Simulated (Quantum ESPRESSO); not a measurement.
Run report: As, band-structure run (part 1 of 4)

As (R-3m, 2 atoms in the cell), computed with Kohn-Sham DFT of a periodic cell, PBEsol, spin-orbit coupling, PseudoDojo 0.4 FR PBEsol standard, no spin polarisation (Quantum ESPRESSO 7.5).

The structure derives from an entry of the Crystallography Open Database.

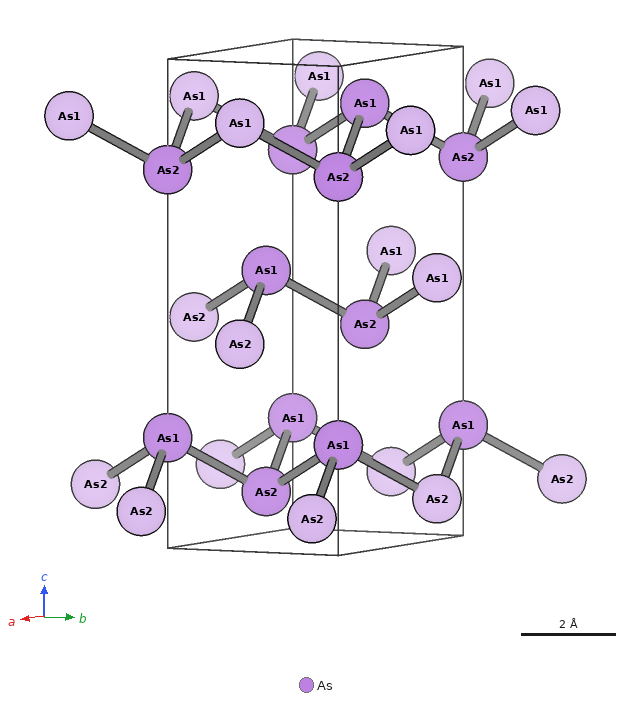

Figure 1. The structure as given in the input (ball-and-stick view of the cell 3 times as large as that of the calculation, set on its symmetry axes, seen at an oblique angle; neighbours outside the cell are drawn fainter; atoms are numbered from 1 in the order of the input). An atom can appear more than once, as a periodic image. Near neighbours in the periodic cell (some may lie outside the picture): As has 3 As at 2.51 Å.

### The input
```
&CONTROL
  calculation = 'scf'
  prefix = 'pwscf'
  outdir = './tmp'
  pseudo_dir = './pseudo'
  tprnfor = .true.
  tstress = .true.
  disk_io = 'low'
/
&SYSTEM
  ibrav = 0
  celldm(1) = 8
  nat = 2
  ntyp = 1
  ecutwfc = 84
  nbnd = 44
  occupations = 'smearing'
  smearing = 'fd'
  degauss = 0.00367493
  noncolin = .true.
  lspinorb = .true.
/
&ELECTRONS
  conv_thr = 4d-10
  electron_maxstep = 120
  mixing_beta = 0.5
/
ATOMIC_SPECIES
As    74.9216 As.upf
CELL_PARAMETERS alat
  0.4442738793236   0.2565016438083   0.8300768443201
 -0.4442738793236   0.2565016438083   0.8300768443201
  0.0000000000000  -0.5130032876402   0.8300768443201
ATOMIC_POSITIONS crystal
As     0.2260000000    0.2260000000    0.2260000000
As     0.7740000000    0.7740000000    0.7740000000
K_POINTS automatic
9 9 9 0 0 0
```

### File bands.in
```
&CONTROL
  calculation = 'bands'
  prefix = 'pwscf'
  outdir = './tmp'
  pseudo_dir = './pseudo'
  disk_io = 'low'
  verbosity = 'high'
/
&SYSTEM
  ibrav = 0
  celldm(1) = 8
  nat = 2
  ntyp = 1
  ecutwfc = 84
  nbnd = 44
  occupations = 'smearing'
  smearing = 'fd'
  degauss = 0.00367493
  noncolin = .true.
  lspinorb = .true.
/
&ELECTRONS
  conv_thr = 1d-08
  electron_maxstep = 120
  mixing_beta = 0.5
  diago_full_acc = .true.
  startingwfc = 'random'
/
ATOMIC_SPECIES
As    74.9216 As.upf
CELL_PARAMETERS alat
  0.4442738793236   0.2565016438083   0.8300768443201
 -0.4442738793236   0.2565016438083   0.8300768443201
  0.0000000000000  -0.5130032876402   0.8300768443201
ATOMIC_POSITIONS crystal
As     0.2260000000    0.2260000000    0.2260000000
As     0.7740000000    0.7740000000    0.7740000000
K_POINTS crystal
60
 0.0000000000  0.0000000000  0.0000000000 1
 0.0625000000  0.0000000000  0.0000000000 1
 0.1250000000  0.0000000000  0.0000000000 1
 0.1875000000  0.0000000000  0.0000000000 1
 0.2500000000  0.0000000000  0.0000000000 1
 0.3125000000  0.0000000000  0.0000000000 1
 0.3750000000  0.0000000000  0.0000000000 1
 0.4375000000  0.0000000000  0.0000000000 1
 0.5000000000  0.0000000000  0.0000000000 1
 0.5000000000  0.0383874312 -0.0383874312 1
 0.5000000000  0.0767748624 -0.0767748624 1
 0.5000000000  0.1151622936 -0.1151622936 1
 0.5000000000  0.1535497248 -0.1535497248 1
 0.5000000000  0.1919371561 -0.1919371561 1
 0.5000000000  0.2303245873 -0.2303245873 1
 0.7696754127  0.5000000000  0.2303245873 1
 0.7311503538  0.5000000000  0.2688496462 1
 0.6926252948  0.5000000000  0.3073747052 1
 0.6541002358  0.5000000000  0.3458997642 1
 0.6155751769  0.5000000000  0.3844248231 1
 0.5770501179  0.5000000000  0.4229498821 1
 0.5385250590  0.5000000000  0.4614749410 1
 0.5000000000  0.5000000000  0.5000000000 1
 0.4285714286  0.4285714286  0.4285714286 1
 0.3571428571  0.3571428571  0.3571428571 1
 0.2857142857  0.2857142857  0.2857142857 1
 0.2142857143  0.2142857143  0.2142857143 1
 0.1428571429  0.1428571429  0.1428571429 1
 0.0714285714  0.0714285714  0.0714285714 1
 0.0000000000  0.0000000000  0.0000000000 1
 0.0365162294  0.0000000000 -0.0365162294 1
 0.0730324587  0.0000000000 -0.0730324587 1
 0.1095486881  0.0000000000 -0.1095486881 1
 0.1460649175  0.0000000000 -0.1460649175 1
 0.1825811468  0.0000000000 -0.1825811468 1
 0.2190973762  0.0000000000 -0.2190973762 1
 0.2556136055  0.0000000000 -0.2556136055 1
 0.2921298349  0.0000000000 -0.2921298349 1
 0.3286460643  0.0000000000 -0.3286460643 1
 0.3651622936  0.0000000000 -0.3651622936 1
 0.6348377064  0.3651622936  0.0000000000 1
 0.5898918042  0.4101081958  0.0000000000 1
 0.5449459021  0.4550540979  0.0000000000 1
 0.5000000000  0.5000000000  0.0000000000 1
 0.5674188532  0.5674188532  0.1151622936 1
 0.6348377064  0.6348377064  0.2303245873 1
 0.6155751769  0.6155751769  0.2688496462 1
 0.5963126474  0.5963126474  0.3073747052 1
 0.5770501179  0.5770501179  0.3458997642 1
 0.5577875884  0.5577875884  0.3844248231 1
 0.5385250590  0.5385250590  0.4229498821 1
 0.5192625295  0.5192625295  0.4614749410 1
 0.5000000000  0.5000000000  0.5000000000 1
 0.5000000000  0.0000000000  0.0000000000 1
 0.5449459021  0.0608603823  0.0608603823 1
 0.5898918042  0.1217207645  0.1217207645 1
 0.6348377064  0.1825811468  0.1825811468 1
 0.6797836085  0.2434415291  0.2434415291 1
 0.7247295106  0.3043019114  0.3043019114 1
 0.7696754127  0.3651622936  0.3651622936 1
```

Machine: 2 threads of Intel Xeon @ 2.50GHz (Skylake/Cascade Lake), 189 GiB of memory available, shared host.

Launched with:
```bash
OMP_NUM_THREADS=1 mpirun -n 2 pw.x -nk 2 -in pw.in > pw.out
OMP_NUM_THREADS=1 mpirun -n 2 pw.x -nk 2 -in bands.in > bands.out
```

### The program's output
```
This program is part of the open-source Quantum ESPRESSO suite
     for quantum simulation of materials; please cite
         "P. Giannozzi et al., J. Phys.:Condens. Matter 21 395502 (2009);
         "P. Giannozzi et al., J. Phys.:Condens. Matter 29 465901 (2017);
         "P. Giannozzi et al., J. Chem. Phys. 152 154105 (2020);
          URL
     in publications or presentations arising from this work. More details at

     Message from routine setup:
     using ibrav=0 with symmetry is DISCOURAGED, use correct ibrav instead

     K-points division:     npool     =       2
     Subspace diagonalization in iterative solution of the eigenvalue problem:
     a serial algorithm will be used

     G-vector sticks info
     --------------------
     sticks:   dense  smooth     PW     G-vecs:    dense   smooth      PW
     Sum        1317    1317    401                30201    30201    5055

     Using Slab Decomposition

     bravais-lattice index     =            0
     lattice parameter (alat)  =       8.0000  a.u.
     unit-cell volume          =     290.5899 (a.u.)^3
     number of atoms/cell      =            2
     number of atomic types    =            1
     number of electrons       =        30.00
     number of Kohn-Sham states=           44
     kinetic-energy cutoff     =      84.0000  Ry
     charge density cutoff     =     336.0000  Ry
     scf convergence threshold =      4.0E-10
     mixing beta               =       0.5000
     number of iterations used =            8  plain     mixing
     Exchange-correlation= PBESOL
                           (   1   4  10   8   0   0   0)
     Non magnetic calculation with spin-orbit

     celldm(1)=   8.000000  celldm(2)=   0.000000  celldm(3)=   0.000000
     celldm(4)=   0.000000  celldm(5)=   0.000000  celldm(6)=   0.000000

     crystal axes: (cart. coord. in units of alat)
               a(1) = (   0.444274   0.256502   0.830077 )
               a(2) = (  -0.444274   0.256502   0.830077 )
               a(3) = (   0.000000  -0.513003   0.830077 )

     reciprocal axes: (cart. coord. in units 2 pi/alat)
               b(1) = (  1.125432  0.649768  0.401569 )
               b(2) = ( -1.125432  0.649768  0.401569 )
               b(3) = ( -0.000000 -1.299537  0.401569 )

     PseudoPot. # 1 for As read from file:
     As.upf
     Pseudo is Norm-conserving + core correction, Zval = 15.0
     Generated using ONCVPSP code by D. R. Hamann
     Using radial grid of 1358 points, 10 beta functions with:
                l(1) =   0
                l(2) =   0
                l(3) =   1
                l(4) =   1
                l(5) =   1
                l(6) =   1
                l(7) =   2
                l(8) =   2
                l(9) =   2
               l(10) =   2

     atomic species   valence    mass     pseudopotential
     As               15.00    74.92160     As( 1.00)

     12 Sym. Ops., with inversion, found

   Cartesian axes

     site n.     atom                  positions (alat units)
         1        As     tau(   1) = (   0.0000000  -0.0000000   0.5627921  )
         2        As     tau(   2) = (   0.0000000  -0.0000000   1.9274384  )

     number of k points=    85  Fermi-Dirac smearing, width (Ry)=  0.0037
                       cart. coord. in units 2pi/alat
        k(    1) = (   0.0000000   0.0000000   0.0000000), wk =   0.0013717
        k(    2) = (  -0.0000000  -0.1443930   0.0446188), wk =   0.0082305
        k(    3) = (  -0.0000000  -0.2887860   0.0892376), wk =   0.0082305
        k(    4) = (  -0.0000000  -0.4331789   0.1338564), wk =   0.0082305
        k(    5) = (  -0.0000000  -0.5775719   0.1784752), wk =   0.0082305
        k(    6) = (  -0.1250480  -0.0721965   0.0892376), wk =   0.0082305
        k(    7) = (  -0.1250480  -0.2165895   0.1338564), wk =   0.0164609
        k(    8) = (  -0.1250480  -0.3609825   0.1784752), wk =   0.0164609
        k(    9) = (  -0.1250480  -0.5053754   0.2230940), wk =   0.0164609
        k(   10) = (  -0.1250480   0.6497684  -0.1338564), wk =   0.0164609
        k(   11) = (  -0.1250480   0.5053754  -0.0892376), wk =   0.0164609
        k(   12) = (  -0.1250480   0.3609825  -0.0446188), wk =   0.0164609
        k(   13) = (  -0.1250480   0.2165895   0.0000000), wk =   0.0082305
        k(   14) = (  -0.2500960  -0.1443930   0.1784752), wk =   0.0082305
        k(   15) = (  -0.2500960  -0.2887860   0.2230940), wk =   0.0164609
        k(   16) = (  -0.2500960  -0.4331789   0.2677128), wk =   0.0164609
        k(   17) = (  -0.2500960   0.7219649  -0.0892376), wk =   0.0164609
        k(   18) = (  -0.2500960   0.5775719  -0.0446188), wk =   0.0164609
        k(   19) = (  -0.2500960   0.4331789   0.0000000), wk =   0.0082305
        k(   20) = (  -0.3751440  -0.2165895   0.2677128), wk =   0.0082305
        k(   21) = (  -0.3751440  -0.3609825   0.3123316), wk =   0.0164609
        k(   22) = (  -0.3751440   0.7941614  -0.0446188), wk =   0.0164609
        k(   23) = (  -0.3751440   0.6497684   0.0000000), wk =   0.0082305
        k(   24) = (  -0.5001920  -0.2887860   0.3569504), wk =   0.0082305
        k(   25) = (  -0.5001920   0.8663579   0.0000000), wk =   0.0082305
        k(   26) = (  -0.0000000  -0.0000000   0.1338564), wk =   0.0027435
        k(   27) = (  -0.0000000  -0.1443930   0.1784752), wk =   0.0082305
        k(   28) = (  -0.0000000  -0.2887860   0.2230940), wk =   0.0082305
        k(   29) = (  -0.0000000  -0.4331789   0.2677128), wk =   0.0082305
        k(   30) = (   0.0000000   0.7219649  -0.0892376), wk =   0.0082305
        k(   31) = (  -0.0000000   0.5775719  -0.0446188), wk =   0.0082305
        k(   32) = (  -0.0000000   0.4331789   0.0000000), wk =   0.0082305
        k(   33) = (  -0.0000000   0.2887860   0.0446188), wk =   0.0082305
        k(   34) = (  -0.1250480  -0.0721965   0.2230940), wk =   0.0082305
        k(   35) = (  -0.1250480  -0.2165895   0.2677128), wk =   0.0164609
        k(   36) = (  -0.1250480  -0.3609825   0.3123316), wk =   0.0164609
        k(   37) = (  -0.1250480   0.7941614  -0.0446188), wk =   0.0164609
        k(   38) = (  -0.1250480   0.6497684   0.0000000), wk =   0.0164609
        k(   39) = (  -0.1250480   0.5053754   0.0446188), wk =   0.0164609
        k(   40) = (  -0.1250480   0.3609825   0.0892376), wk =   0.0164609
        k(   41) = (  -0.2500960  -0.1443930   0.3123316), wk =   0.0082305
        k(   42) = (  -0.2500960  -0.2887860   0.3569504), wk =   0.0164609
        k(   43) = (  -0.2500960   0.8663579   0.0000000), wk =   0.0164609
        k(   44) = (  -0.2500960   0.7219649   0.0446188), wk =   0.0164609
        k(   45) = (  -0.2500960   0.5775719   0.0892376), wk =   0.0164609
        k(   46) = (  -0.2500960   0.4331789   0.1338564), wk =   0.0164609
        k(   47) = (  -0.3751440  -0.2165895   0.4015692), wk =   0.0082305
        k(   48) = (  -0.3751440   0.9385544   0.0446188), wk =   0.0164609
        k(   49) = (  -0.3751440   0.7941614   0.0892376), wk =   0.0164609
        k(   50) = (  -0.3751440   0.6497684   0.1338564), wk =   0.0164609
        k(   51) = (  -0.3751440   0.5053754   0.1784752), wk =   0.0164609
        k(   52) = (   0.6252399   0.3609825  -0.3123316), wk =   0.0082305
        k(   53) = (   0.6252399   0.2165895  -0.2677128), wk =   0.0164609
        k(   54) = (   0.6252399   0.0721965  -0.2230940), wk =   0.0164609
        k(   55) = (   0.5001920   0.2887860  -0.2230940), wk =   0.0082305
        k(   56) = (   0.5001920   0.1443930  -0.1784752), wk =   0.0164609
        k(   57) = (   0.3751440   0.2165895  -0.1338564), wk =   0.0082305
        k(   58) = (  -0.0000000  -0.0000000   0.2677128), wk =   0.0027435
        k(   59) = (  -0.0000000  -0.1443930   0.3123316), wk =   0.0082305
        k(   60) = (  -0.0000000  -0.2887860   0.3569504), wk =   0.0082305
        k(   61) = (  -0.0000000   0.8663579   0.0000000), wk =   0.0082305
        k(   62) = (  -0.0000000   0.7219649   0.0446188), wk =   0.0082305
        k(   63) = (  -0.0000000   0.5775719   0.0892376), wk =   0.0082305
        k(   64) = (  -0.1250480  -0.0721965   0.3569504), wk =   0.0082305
        k(   65) = (  -0.1250480  -0.2165895   0.4015692), wk =   0.0164609
        k(   66) = (  -0.1250480   0.9385544   0.0446188), wk =   0.0164609
        k(   67) = (  -0.1250480   0.7941614   0.0892376), wk =   0.0164609
        k(   68) = (  -0.1250480   0.6497684   0.1338564), wk =   0.0164609
        k(   69) = (  -0.2500960  -0.1443930   0.4461881), wk =   0.0082305
        k(   70) = (  -0.2500960   1.0107509   0.0892376), wk =   0.0164609
        k(   71) = (  -0.2500960   0.8663579   0.1338564), wk =   0.0164609
        k(   72) = (  -0.2500960   0.7219649   0.1784752), wk =   0.0164609
        k(   73) = (   0.7502879   0.4331789  -0.2677128), wk =   0.0082305
        k(   74) = (   0.7502879   0.2887860  -0.2230940), wk =   0.0164609
        k(   75) = (   0.6252399   0.3609825  -0.1784752), wk =   0.0082305
        k(   76) = (   0.0000000   0.0000000   0.4015692), wk =   0.0027435
        k(   77) = (   0.0000000  -0.1443930   0.4461881), wk =   0.0082305
        k(   78) = (   0.0000000   1.0107509   0.0892376), wk =   0.0082305
        k(   79) = (   0.0000000   0.8663579   0.1338564), wk =   0.0082305
        k(   80) = (  -0.1250480  -0.0721965   0.4908069), wk =   0.0082305
        k(   81) = (  -0.1250480   1.0829474   0.1338564), wk =   0.0164609
        k(   82) = (  -0.1250480   0.9385544   0.1784752), wk =   0.0164609
        k(   83) = (   0.8753359   0.5053754  -0.2230940), wk =   0.0082305
        k(   84) = (  -0.0000000  -0.0000000   0.5354257), wk =   0.0027435
        k(   85) = (   0.0000000   1.1551438   0.1784752), wk =   0.0082305

     Dense  grid:    30201 G-vectors     FFT dimensions: (  45,  45,  45)

     Initial potential from superposition of free atoms

     starting charge      29.9995, renormalised to      30.0000
     Starting wfcs are   36 randomized atomic wfcs +    8 random wfcs

     Self-consistent Calculation

     iteration #  1     ecut=    84.00 Ry     beta= 0.50
     Davidson diagonalization with overlap
     ethr =  1.00E-02,  avg # of iterations =  6.2

     Threshold (ethr) on eigenvalues was too large:
     Diagonalizing with lowered threshold

     Davidson diagonalization with overlap
     ethr =  3.83E-05,  avg # of iterations =  6.3

     total energy              =    -423.65406507 Ry
     estimated scf accuracy    <       0.01167048 Ry

     iteration #  2     ecut=    84.00 Ry     beta= 0.50
     Davidson diagonalization with overlap
     ethr =  3.89E-05,  avg # of iterations =  1.0

     total energy              =    -423.65402028 Ry
     estimated scf accuracy    <       0.00224046 Ry

     iteration #  3     ecut=    84.00 Ry     beta= 0.50
     Davidson diagonalization with overlap
     ethr =  7.47E-06,  avg # of iterations =  1.5

     total energy              =    -423.65410762 Ry
     estimated scf accuracy    <       0.00005979 Ry

     iteration #  4     ecut=    84.00 Ry     beta= 0.50
     Davidson diagonalization with overlap
     c_bands:  1 eigenvalues not converged
     ethr =  1.99E-07,  avg # of iterations =  3.5

     total energy              =    -423.65411355 Ry
     estimated scf accuracy    <       0.00000635 Ry

     iteration #  5     ecut=    84.00 Ry     beta= 0.50
     Davidson diagonalization with overlap
     ethr =  2.12E-08,  avg # of iterations =  2.4

     total energy              =    -423.65411424 Ry
     estimated scf accuracy    <       0.00000020 Ry

     iteration #  6     ecut=    84.00 Ry     beta= 0.50
     Davidson diagonalization with overlap
     ethr =  6.66E-10,  avg # of iterations =  3.1

     total energy              =    -423.65411428 Ry
     estimated scf accuracy    <       0.00000001 Ry

     iteration #  7     ecut=    84.00 Ry     beta= 0.50
     Davidson diagonalization with overlap
     ethr =  4.38E-11,  avg # of iterations =  2.6

     total energy              =    -423.65411428 Ry
     estimated scf accuracy    <          1.1E-09 Ry

     iteration #  8     ecut=    84.00 Ry     beta= 0.50
     Davidson diagonalization with overlap
     ethr =  3.72E-12,  avg # of iterations =  2.0

     End of self-consistent calculation

          k = 0.0000 0.0000 0.0000 (  3787 PWs)   bands (ev):

   -25.8122 -25.8122 -25.7830 -25.7830 -25.7777 -25.7777 -25.7531 -25.7531
   -25.0969 -25.0969 -25.0842 -25.0842 -25.0721 -25.0721 -25.0109 -25.0109
   -25.0087 -25.0087 -25.0067 -25.0067  -4.1712  -4.1712   5.0979   5.0979
     8.3541   8.3541   8.8185   8.8185   9.0019   9.0019  12.4782  12.4782
    13.6929  13.6929  13.9214  13.9214  17.7583  17.7583  17.7868  17.7868
    18.2584  18.2584  19.6803  19.6810

          k =-0.0000-0.1444 0.0446 (  3798 PWs)   bands (ev):

   -25.8112 -25.8112 -25.7850 -25.7850 -25.7751 -25.7751 -25.7533 -25.7533
   -25.0958 -25.0958 -25.0847 -25.0847 -25.0691 -25.0691 -25.0158 -25.0158
   -25.0082 -25.0082 -25.0065 -25.0065  -4.0055  -4.0055   4.5287   4.5287
     8.3594   8.3594   8.7422   8.7422   8.9222   8.9222  12.7456  12.7456
    13.4746  13.4746  13.7330  13.7330  16.8123  16.8123  17.5505  17.5505
    17.6429  17.6429  20.6036  20.6048

          k =-0.0000-0.2888 0.0892 (  3792 PWs)   bands (ev):

   -25.8086 -25.8086 -25.7879 -25.7879 -25.7706 -25.7706 -25.7539 -25.7539
   -25.0930 -25.0930 -25.0846 -25.0846 -25.0626 -25.0626 -25.0237 -25.0237
   -25.0119 -25.0119 -25.0064 -25.0064  -3.5137  -3.5137   3.1796   3.1796
     8.1310   8.1310   8.4799   8.4799   9.2875   9.2875  12.2597  12.2597
    13.0449  13.0449  13.2624  13.2624  16.7506  16.7506  17.3876  17.3876
    18.2955  18.2955  22.5365  22.5366

          k =-0.0000-0.4332 0.1339 (  3771 PWs)   bands (ev):

   -25.8052 -25.8052 -25.7905 -25.7905 -25.7661 -25.7661 -25.7552 -25.7552
   -25.0900 -25.0900 -25.0824 -25.0824 -25.0551 -25.0551 -25.0324 -25.0324
   -25.0161 -25.0161 -25.0085 -25.0085  -2.7178  -2.7178   1.5839   1.5839
     8.0371   8.0371   8.2156   8.2156   9.7771   9.7771  11.4410  11.4410
    12.1155  12.1155  12.6876  12.6876  17.6325  17.6325  18.7920  18.7920
    19.8959  19.8959  23.1101  23.1101

          k =-0.0000-0.5776 0.1785 (  3779 PWs)   bands (ev):

   -25.8025 -25.8025 -25.7924 -25.7924 -25.7626 -25.7626 -25.7569 -25.7569
   -25.0882 -25.0882 -25.0797 -25.0797 -25.0485 -25.0485 -25.0401 -25.0401
   -25.0186 -25.0186 -25.0109 -25.0109  -1.7281  -1.7281   0.1384   0.1384
     8.0451   8.0451   8.0940   8.0940  10.2744  10.2744  10.7930  10.7930
    11.3724  11.3724  12.3461  12.3461  19.0139  19.0139  20.7572  20.7572
    21.4105  21.4105  22.0897  22.0897

          k =-0.1250-0.0722 0.0892 (  3807 PWs)   bands (ev):

   -25.8112 -25.8112 -25.7850 -25.7850 -25.7749 -25.7749 -25.7533 -25.7533
   -25.0958 -25.0958 -25.0845 -25.0845 -25.0690 -25.0690 -25.0160 -25.0160
   -25.0090 -25.0090 -25.0060 -25.0060  -3.9705  -3.9705   4.4089   4.4089
     8.0214   8.0214   8.5363   8.5363   9.5313   9.5313  12.5872  12.5872
    13.0514  13.0514  14.1710  14.1710  16.8182  16.8182  17.8186  17.8186
    18.1949  18.1949  20.1020  20.1035

          k =-0.1250-0.2166 0.1339 (  3795 PWs)   bands (ev):
```

The PBEsol band structure with spin-orbit coupling behind this (2 atoms in its input) needed 20 min of wall time on 2 MPI ranks of Intel Xeon at 2.5 GHz (Skylake/Cascade Lake). The machine was shared with other jobs, which can slow a run.
